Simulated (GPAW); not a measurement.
# Bands by layer and vacuum level of the (100) face of fcc Al (5-atom slab), part 2 of 2

Aim: the bands that angle-resolved photoemission would see on the (100) face of fcc Al (5-atom slab), and the vacuum level.

From the literature, measured:
- Work function, clean Al(100): 4.41 eV (quoted literature experimental value). Quoted in “Microstructure, Corrosion and Mechanical Properties of TiC Particles/Al-5Mg Composite Fillers for Tungsten Arc Welding of 5083 Aluminum Alloy”, 2019, pmc:6766326.
- Band energy, surface-state band bottom at Gamma-bar, energy below Fermi level: 2.76 eV (angle-resolved UPS (He I); sputtered and annealed clean single-crystal surface; Band bottom from a parabolic fit to the photoemission dispersion; Table II credits the experimental values to ref. 10). Quoted in “Theoretical analysis of the electronic structure of the stable and metastable c(2x2) phases of Na on Al(001): Comparison with angle-resolved ultra-violet photoemission spectra”, 1998, arxiv:cond-mat/9808012.

GPAW 26.7.0; DFT, PBEsol, PAW datasets of GPAW, plane waves, scalar-relativistic.

So far, work function, upper face (eV): step 2 (relaxing the atoms) 4.31.

## 3. Layer-resolved bands, DOS and potential

The main run: bands along the zone's path, each state's share in the top and middle regions, the DOS and the planar potential.

File run.py:

```python
import json
import numpy as np
from ase import Atoms
from ase.parallel import paropen
from gpaw import GPAW, PW, FermiDirac, Mixer, MixerDif, setup_paths

setup_paths.insert(0, '.')
atoms = Atoms(['Al', 'Al', 'Al', 'Al', 'Al'],
              cell=[[2.863782, 0.0, 0.0], [0.0, 2.863782, 0.0], [0.0, 0.0, 22.1]],
              scaled_positions=[[-0.0, -0.0, 0.686391], [0.5, 0.5, 0.594303], [0.0, 0.0, 0.5], [0.5, 0.5, 0.405697], [0.0, 0.0, 0.313609]],
              pbc=(True, True, True))
params = dict(mode=PW(420),
              xc='PBEsol',
              kpts={'size': (14, 14, 1), 'gamma': True},
              occupations=FermiDirac(0.05),
              nbands=-8,
              maxiter=200,
              txt='gs.txt',
              mixer=Mixer(0.05, 8, 80))
atoms.calc = calc = GPAW(**params)
atoms.get_potential_energy()
ef = calc.get_fermi_level()
nk, ns = len(calc.get_ibz_k_points()), calc.get_number_of_spins()
out = dict(free=atoms.get_potential_energy(force_consistent=True), ef=ef, nel=calc.get_number_of_electrons(), cell=atoms.cell[:], frac=atoms.get_scaled_positions(wrap=False),
           eig=[[calc.get_eigenvalues(k, s) for k in range(nk)] for s in range(ns)], forces=atoms.get_forces(apply_constraint=False))
out['v'] = calc.get_electrostatic_potential().mean(axis=(0, 1))
out['site_potential'] = calc.get_atomic_electrostatic_potentials()
dos = calc.dos(shift_fermi_level=False)
e = ef + np.arange(-30, 12, 0.05)
out['e'], out['dos'] = e - ef, dos.raw_dos(e, width=0.15)
kpts = [[0.5, 0.5, 0.0], [0.475, 0.475, 0.0], [0.45, 0.45, 0.0], [0.425, 0.425, 0.0], ..., [0.5, 0.464286, 0.0]]  # list cut here
bands = calc.fixed_density(kpts=kpts, symmetry='off', txt='bands.txt', convergence={'bands': -2})
out['band_e'] = [[bands.get_eigenvalues(k, s) for k in range(len(kpts))] for s in range(ns)]
bands.write('bands.gpw', mode='all')
with paropen('out.json', 'w') as f:
    json.dump(out, f, default=lambda a: a.tolist())
```

Run with:

```sh
$ gpaw-setup -f PBEsol Al > setup.log
$ OMP_NUM_THREADS=1 mpirun -n 2 gpaw python run.py > run.log
```

Numbers of over 12 decimals in the logs are rounded to 6 here.

Output:

```text
__  _  _
 | _ |_)|_||  |
 |__||  | ||/\| - 26.7.0

units:  Angstrom and eV
cores:  2
OpenMP: True

Versions:

Paths:
        _gpaw.cpython-312-x86_64-linux-gnu.so

Git-hashes:

OMP_NUM_THREADS: 1

Environment variables:
  GPAW_CPUPY:          False
  GPAW_DEBUG:          False
  GPAW_MPI_BACKEND:    cgpaw
  GPAW_MPI_OPTIONS:    None
  GPAW_NO_C_EXTENSION: False
  GPAW_NO_GPU_MPI:     False
  GPAW_TRACE:          False
  GPAW_USE_GPUS:       False

Input parameters:
  mode=PW(ecut=420.0),
  kpts=MonkhorstPack(size=(14, 14, 1), gamma=True),
  maxiter=200,
  mixer=Pulay(name='pulay', nmaxold=8, beta=0.05, weight=80, sigma=0.015, g_ss=None),
  nbands=-8,
  occupations=Occupations(name='fermi-dirac', width=0.05, fixmagmom=False),
  xc=XC(name='PBEsol')

Diagonalizing LCAO Hamiltonian
Converting LCAO to pw mode
   .------.
  /|      |
 * |      |
 | |      |
 | |      |
 | |      |
 | |      |
 | |      |
 | |      |
 | |      |
 Al|      |
 | |      |
 | | Al   |
 | |      |
 | |      |
 Al|      |
 | |      |
 | | Al   |
 | |      |
 | |      |
 | |      |
 Al|      |
 | |      |
 | |      |
 | |      |
 | |      |
 | |      |
 | .------.
 |/      /
 *------*

Atoms  # Å, Bohr magnetons
|   | symbol |        x |        y |         z |    initial magnetic moments |
|---|--------|----------|----------|-----------|-----------------------------|
| 0 |     Al | 0.000000 | 0.000000 | 15.169241 | ( 0.0000,  0.0000,  0.0000) |
| 1 |     Al | 1.431891 | 1.431891 | 13.134096 | ( 0.0000,  0.0000,  0.0000) |
| 2 |     Al | 0.000000 | 0.000000 | 11.050000 | ( 0.0000,  0.0000,  0.0000) |
| 3 |     Al | 1.431891 | 1.431891 |  8.965904 | ( 0.0000,  0.0000,  0.0000) |
| 4 |     Al | 0.000000 | 0.000000 |  6.930759 | ( 0.0000,  0.0000,  0.0000) |

Unit cell  # Å
| periodic |        x |        y |         z |   lengths |    angles |
|----------|----------|----------|-----------|-----------|-----------|
|      yes | 2.863782 | 0.000000 |  0.000000 |  2.863782 | 90.000000 |
|      yes | 0.000000 | 2.863782 |  0.000000 |  2.863782 | 90.000000 |
|      yes | 0.000000 | 0.000000 | 22.100000 | 22.100000 | 90.000000 |

Number of symmetries: 16
Symmetry operations  # r_c * U_cc + t_c -> r_c
|    | kind |            matrix            |
|----|------|------------------------------|
|  0 |  E   |  1, 0, 0,  0, 1, 0,  0, 0, 1 |
|  1 |  σ   |  1, 0, 0,  0, 1, 0,  0, 0,-1 |
|  2 |  σ   |  1, 0, 0,  0,-1, 0,  0, 0, 1 |
|  3 |  C2  |  1, 0, 0,  0,-1, 0,  0, 0,-1 |
|  4 |  σ   |  0, 1, 0,  1, 0, 0,  0, 0, 1 |
|  5 |  C2  |  0, 1, 0,  1, 0, 0,  0, 0,-1 |
|  6 |  C4  |  0, 1, 0, -1, 0, 0,  0, 0, 1 |
|  7 |  S4  |  0, 1, 0, -1, 0, 0,  0, 0,-1 |
|  8 |  C4  |  0,-1, 0,  1, 0, 0,  0, 0, 1 |
|  9 |  S4  |  0,-1, 0,  1, 0, 0,  0, 0,-1 |
| 10 |  σ   |  0,-1, 0, -1, 0, 0,  0, 0, 1 |
| 11 |  C2  |  0,-1, 0, -1, 0, 0,  0, 0,-1 |
| 12 |  σ   | -1, 0, 0,  0, 1, 0,  0, 0, 1 |
| 13 |  C2  | -1, 0, 0,  0, 1, 0,  0, 0,-1 |
| 14 |  C2  | -1, 0, 0,  0,-1, 0,  0, 0, 1 |
| 15 |  i   | -1, 0, 0,  0,-1, 0,  0, 0,-1 |

BZ-sampling:
  Number of BZ points: 196
  Number of IBZ points: 36

  Monkhorst-Pack size: [14, 14, 1]
  Monkhorst-Pack shift: [0.035714, 0.035714, 0.0]

K-points  # in reciprocal-cell coordinates
|     |                                coordinates |     weight |
|-----|--------------------------------------------|------------|
|   0 | (  0.00000000,   0.00000000,   0.00000000) | 0.00510204 |
|   1 | (  0.07142857,   0.00000000,   0.00000000) | 0.02040816 |
|   2 | (  0.07142857,   0.07142857,   0.00000000) | 0.02040816 |
|   3 | (  0.14285714,   0.00000000,   0.00000000) | 0.02040816 |
|   4 | (  0.14285714,   0.07142857,   0.00000000) | 0.04081633 |
|   5 | (  0.14285714,   0.14285714,   0.00000000) | 0.02040816 |
|   6 | (  0.21428571,   0.00000000,   0.00000000) | 0.02040816 |
|   7 | (  0.21428571,   0.07142857,   0.00000000) | 0.04081633 |
|   8 | (  0.21428571,   0.14285714,   0.00000000) | 0.04081633 |
|   9 | (  0.21428571,   0.21428571,   0.00000000) | 0.02040816 |
| ... |                                            |            |
|  35 | (  0.50000000,   0.50000000,   0.00000000) | 0.00510204 |

Plane wave coefficients: 3569
Cutoff: 420.0 eV

Spin-components: 1 (collinear spins)
Bands:           15
Projectors:      25
Spin-degeneracy: 2
Datatype:        complex128

  Storage: CPU
  Wave functions: 30_663_360 bytes (15_331_680 per core)
  Projectors: 38_840_256 bytes (19_420_128 per core)

Parallelization:
  kpt:    2
  domain: 1
  band:   1

Density:
  Valence electrons: 15.0
  Components: 1
  Grid points: [ 14  14 105]
  Charge: 0.0  # |e|

Potential:
  Grid points: [ 14  14 105]

species:
  Al:
    name:    Aluminium
    Z:       13.0
    valence: 3
    core:    10
    charge:  0.0  # [|e|]
    compensation charges:
      type: gauss
      rc: 0.34  # [Å]
      lmax: 2
    cutoffs:
      filter: 1.91  # [Å]
      core: 2.36  # [Å]
    projectors
    | kind |    occ | energy [eV] | rcut [Å] |
    |------|--------|-------------|----------|
    |   3s |  2.000 |      -7.715 |    1.085 |
    |   3p |  1.000 |      -2.689 |    1.085 |
    |    s |        |      19.497 |    1.085 |
    |    p |        |      24.522 |    1.085 |
    |    d |        |       0.000 |    1.085 |

    Using partial waves for Al as LCAO basis

Reference energy: -32950.638634  # eV

eigensolver:
  PPCG
  Converge bands: occupied
  niter=2

density mixing:
  Pulay-Mixer
  Linear mixing parameters: 0.05
  Old densities: 8
  Fourier metric: weight=80, sigma=0.015

occupation numbers:
  Fermi-Dirac:
    width: 0.0500  # eV

poisson solver:
  ecut: 3360.0  # eV

xc functional:
  name: PBEsol with 2 nearest neighbor stencil

Initialization done in: 1.830 s

convergence criteria:
- Maximum [total energy] change in last 3 cyles: 0.0005 eV / valence electron
- Maximum integral of absolute [dens]ity change: 0.0001 electrons / valence electron
- Maximum integral of absolute [eigenst]ate change: 4e-08 eV^2 / valence electron
maximum number of iterations: 200

SCF iterations
|iter     |     time |      energy | eigst |  dens |
|---------|----------|-------------|-------|-------|
|iter:   1|          |  -19.501718 | -0.16 |       |
|iter:   2|          |  -19.392352 | -1.57 | -0.90 |
|iter:   3|          |  -19.354084 | -2.67 | -0.96 |
|iter:   4|          |  -19.298804 | -2.64 | -1.01 |
|iter:   5|          |  -19.319980 | -3.05 | -1.22 |
|iter:   6|          |  -19.289422 | -3.13 | -1.43 |
|iter:   7|          |  -19.289815 | -3.90 | -1.92 |
|iter:   8|          |  -19.287372c| -3.99 | -2.04 |
|iter:   9|          |  -19.287339c| -5.23 | -2.75 |
|iter:  10|          |  -19.287317c| -5.52 | -2.78 |
|iter:  11|          |  -19.287341c| -6.23 | -3.31 |
|iter:  12|          |  -19.287333c| -6.80 | -3.66 |
|iter:  13|          |  -19.287331c| -7.55c| -4.00 |
|iter:  14|          |  -19.287331c| -8.07c| -4.64c|

Converged in 14 steps
SCF loop duration: 16.057 s (1.147 s/step)
Energy contributions relative to reference atoms: (reference = -32950.638634)

Energy contributions:
  Kinetic:          12.891695
  Coulomb:          -6.145447
  Zero:             -0.024089
  External:          0.000000
  Xc:              -25.997436
  Entropy:          -0.024108
  Spinorbit:         0.000000
  ----------------------------
  Free energy:     -19.299386
  Extrapolated:    -19.287331

dipole moment: (-14.797946, -14.797946, -0.000027)  # |e|*Ang

Fermi level: 0.938
Eigenvalues  # (at kpt = [0.000, 0.000, 0.000])
| band index |      eig [eV] | occ [0-2] |
|------------|---------------|-----------|
|          0 |        -9.701 |     2.000 |
|          1 |        -8.854 |     2.000 |
|          2 |        -7.393 |     2.000 |
|          3 |        -5.439 |     2.000 |
|          4 |        -3.067 |     2.000 |
|          5 |        -1.202 |     2.000 |
|          6 |         1.785 |     0.000 |
|          7 |         3.982 |     0.000 |
|          8 |         4.892 |     0.000 |
|          9 |         6.178 |     0.000 |
|         10 |         6.299 |     0.000 |
|         11 |         6.926 |     0.000 |
|         12 |         6.926 |     0.000 |
|         13 |         7.648 |     0.000 |
|         14 |         7.648 |     0.000 |

No gap
No difference between direct/indirect transitions

Forces  # eV/Ang
|        x |       y |        z |
|----------|---------|----------|
| -0.00000 | 0.00000 | -0.02615 |  # Al   0
| -0.00000 | 0.00000 | -0.09325 |  # Al   1
|  0.00000 | 0.00000 |  0.00000 |  # Al   2
| -0.00000 | 0.00000 |  0.09325 |  # Al   3
| -0.00000 | 0.00000 |  0.02615 |  # Al   4

Force computation time: 0.177  # s
```

Elapsed: 53 s, on 2 MPI ranks of Intel Xeon at 2.80GHz (Skylake/Cascade Lake), shared host.

This step gave:

| Property | Result |
| --- | --- |
| free energy | -19.30 eV |
| Fermi energy | 0.9383 eV |
| work function, upper face | 4.343 eV |
| work function, lower face | 4.343 eV |
| DOS at the Fermi level | 2.781 states/eV/cell |

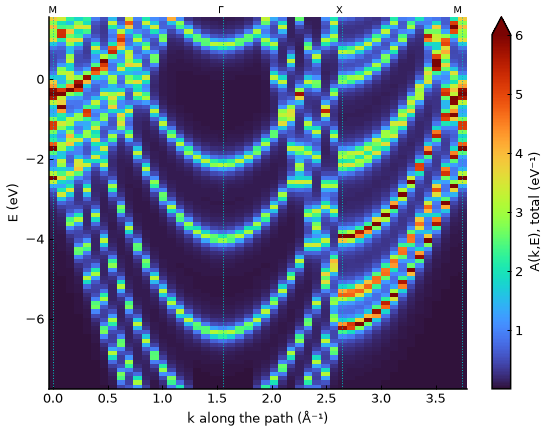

A(k,E), total over k along the path and E. Zero: Fermi level.

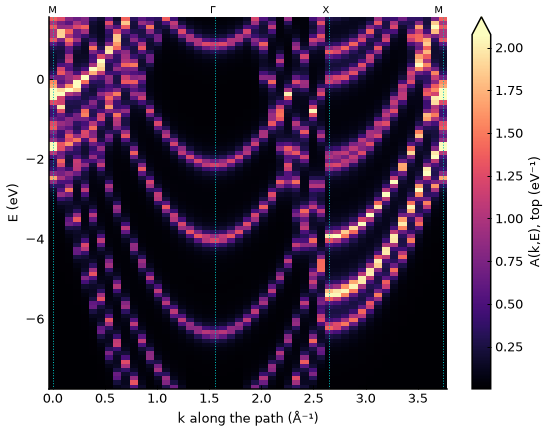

A(k,E), top over k along the path and E. Zero: Fermi level.

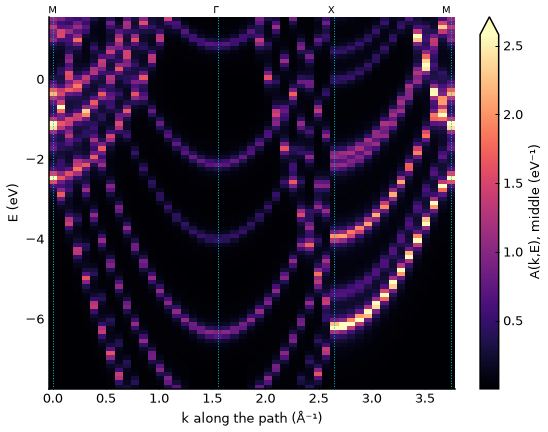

A(k,E), middle over k along the path and E. Zero: Fermi level.

Peaks of A(k,E) at the labelled points: for each region the eleven nearest the zero at most, each over 6 % of that point's highest, and the highest may be left out; weight and spread sum the levels within three half widths or 0.3 eV, so near peaks share levels. Peaks of the spectral function, the first 40 of 59 rows:

```csv
point,weight on,E (eV),A (1/eV),weight near the peak,rms spread of levels (eV)
M,total,-2.48,6.52,2,0
M,total,-1.7,6.764,2,0
M,total,-1.16,5.342,2,0.055
M,total,-0.34,7.882,4,0.143
M,total,-0.12,4.534,3,0.112
M,total,1,3.781,2,0.136
M,total,1.28,4.086,3,0.21
M,total,1.5,3.814,2,0.121
M,top,-2.48,1.681,0.508,0
M,top,-1.7,2.952,0.893,0
M,top,-1.2,1.371,0.476,0.055
M,top,-0.34,2.734,1.533,0.152
M,top,-0.12,1.87,1.104,0.116
M,top,1,1.36,0.689,0.136
M,top,1.28,1.367,1.054,0.214
M,top,1.5,1.371,0.691,0.121
M,middle,-2.48,3.157,0.983,0
M,middle,-1.7,0.86,0.213,0
M,middle,-1.14,2.691,1.048,0.055
M,middle,-0.34,2.414,0.935,0.104
M,middle,1,1.06,0.621,0.135
M,middle,1.28,1.352,0.892,0.201
M,middle,1.5,1.073,0.619,0.12
Γ,total,-6.38,3.19,1,0
Γ,total,-4,3.19,1,0
Γ,total,-2.14,3.2,1,0
Γ,total,0.84,3.186,1,0
Γ,top,-6.38,1.076,0.337,0
Γ,top,-4,1.34,0.42,0
Γ,top,-2.14,1.208,0.378,0
Γ,top,0.84,1.245,0.391,0
Γ,middle,-6.38,1.038,0.326,0
Γ,middle,-4,0.51,0.159,0
Γ,middle,-2.14,0.782,0.245,0
Γ,middle,0.84,0.681,0.214,0
X,total,-6.2,6.228,2,0.02
X,total,-5.4,4.753,2,0.062
X,total,-5.36,4.746,2,0.062
X,total,-3.96,6.202,2,0.019
X,total,-2.18,3.56,2,0.145
```

The planar mean, electrostatic potential oscillates, so the rows of the table below give means over windows of 2 Å about each position, cut where the curve ends. Its maxima inside the range that stand out by 2 % of the span (Å: eV): 8.0: -1.90, 10.0: -1.52, 12.1: -1.52, 14.1: -1.90. Its minima: 6.9: -13.2, 8.9: -13.4, 11.1: -13.4, 13.2: -13.4, 15.2: -13.2.

From the Fermi level. Table of planar mean, electrostatic potential by z; means over each step:

| z (Å) | planar mean, electrostatic potential (eV) |
| --- | --- |
| 1.00 | 4.34 |
| 3.00 | 4.34 |
| 5.00 | 3.44 |
| 7.00 | -6.74 |
| 9.00 | -7.03 |
| 11.00 | -7.00 |
| 13.00 | -7.00 |
| 15.00 | -6.82 |
| 17.00 | 3.20 |
| 19.00 | 4.34 |
| 21.00 | 4.34 |

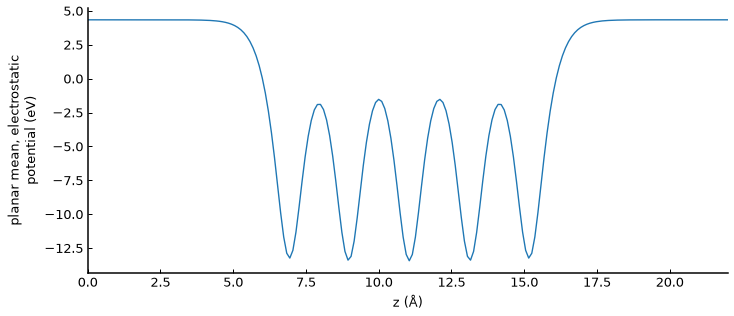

Planar mean, electrostatic potential against z.

The DOS has structure finer than the step of the table below, so its rows give means over 1 eV, whole bins alone (the curve runs from -11.9 to 1.2 eV). Peaks (eV: height): -6.1: 2.17, -4.0: 2.27, -3.2: 2.35, -2.6: 2.31, -1.8: 3.21, -1.0: 2.82, 0.0: 2.78.

DOS against E, zero at the Fermi level; means over each step:

| E (eV) | DOS (states/eV/cell) |
| --- | --- |
| -11 | 0.0511 |
| -10 | 0.451 |
| -9 | 0.667 |
| -8 | 1.01 |
| -7 | 1.11 |
| -6 | 1.35 |
| -5 | 1.53 |
| -4 | 1.59 |
| -3 | 1.91 |
| -2 | 2.09 |
| -1 | 2.19 |
| 0 | 2.06 |

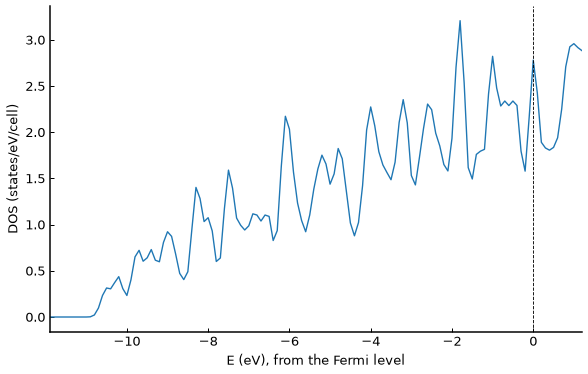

DOS, plotted against E.

Electrostatic potential energy averaged over the atom's compensation charge by atom:

| atom | electrostatic potential energy averaged over the atom's compensation charge (eV) |
| --- | --- |
| Al1 | -64.2 |
| Al2 | -64.2 |
| Al3 | -64.2 |
| Al4 | -64.2 |
| Al5 | -64.2 |

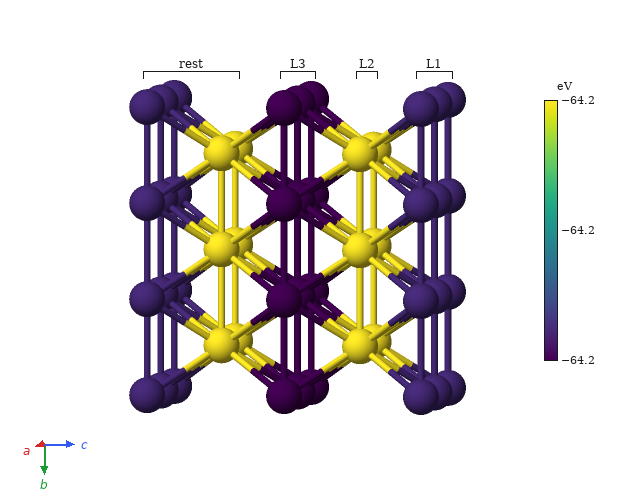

Atoms coloured by electrostatic potential energy averaged over the atom's compensation charge. 2×3×1 cells are drawn. Some periodic images of atoms are drawn too.

States with weight above 0.08 nearest the zero at M of the zone, within the window kept, -8.0 to 1.5 eV (levels that the program groups as degenerate share a row):

| E (eV) | weight, total | weight, top | weight, middle |
| --- | --- | --- | --- |
| -2.47 | 2.00 | 0.51 | 0.98 |
| -1.70 | 2.00 | 0.89 | 0.21 |
| -1.22 | 1.00 | 0.27 | 0.47 |
| -1.10 | 1.00 | 0.21 | 0.58 |
| -0.51 | 1.00 | 0.43 | 0.14 |
| -0.34 | 2.00 | 0.66 | 0.68 |
| -0.10 | 1.00 | 0.44 | 0.11 |
| 1.00 | 1.00 | 0.36 | 0.27 |
| 1.27 | 1.00 | 0.33 | 0.35 |

States with weight above 0.08 nearest the zero at Γ of the zone, within the window kept, -8.0 to 1.5 eV (levels that the program groups as degenerate share a row):

```
E (eV)  weight, total  weight, top  weight, middle
 -6.38           1.00         0.34            0.33
 -4.01           1.00         0.42            0.16
 -2.14           1.00         0.38            0.24
  0.85           1.00         0.39            0.21
```

States with weight above 0.08 nearest the zero at X of the zone, within the window kept, -8.0 to 1.5 eV (levels that the program groups as degenerate share a row):

```
E (eV)  weight, total  weight, top  weight, middle
 -6.22           1.00         0.25            0.51
 -6.18           1.00         0.23            0.54
 -5.44           1.00         0.44            0.12
 -5.32           1.00         0.43            0.13
 -3.97           1.00         0.33            0.34
 -3.94           1.00         0.34            0.33
 -2.19           1.00         0.35            0.30
 -1.90           1.00         0.32            0.37
 -0.02           1.00         0.42            0.16
  0.69           1.00         0.42            0.16
```

The largest force component on a free atom is 0.093 eV/Å, so the geometry isn't quite at rest for these settings. The work function differs by 0.03 eV from that of the relaxation's coarser mesh, a measure of the mesh error.

## 4. Results

```yaml
work_function: 4.34 eV
```

What this shows: The Fermi level of the (100) face of fcc Al (5-atom slab) lies 4.34 eV below the vacuum. No level with weight over 0.3 between −3.0 and 1.5 eV at the labelled points has over 36 % of its weight in the top region and under 6 % in the middle, the test used here for a surface state; levels near these limits can still be surface states of a thicker slab. Against experiment, the work function is 4.34 eV here and 4.41 eV measured (quoted in “Microstructure, Corrosion and Mechanical Properties of TiC Particles/Al-5Mg Composite Fillers for Tungsten Arc Welding of 5083 Aluminum Alloy”, 2019, pmc:6766326), 0.07 eV lower in the calculation. Small or evenly spaced maxima in the DOS and spectra can be ripples of the k-mesh or the slab's few quantum-well levels. The slab's own atoms span 8.2 Å, so bulk bands appear as a few quantum-well levels, and states of the two faces can mix.

[Logs are printed without paths, hosts, clocks, repeated set-up lines and the standing remarks that a program may print on its own settings, such as how far it seeks lower states.]

[Hosts, paths, dates, database ids (printed as entryN), source tags and the programs' standing remarks are cut or masked in the printed files.]

[Maps of the electrostatic potential energy from the unnamed code leave out the sawtooth potential of an applied field or a dipole correction, so their vacuum need not be flat; work functions include it.]
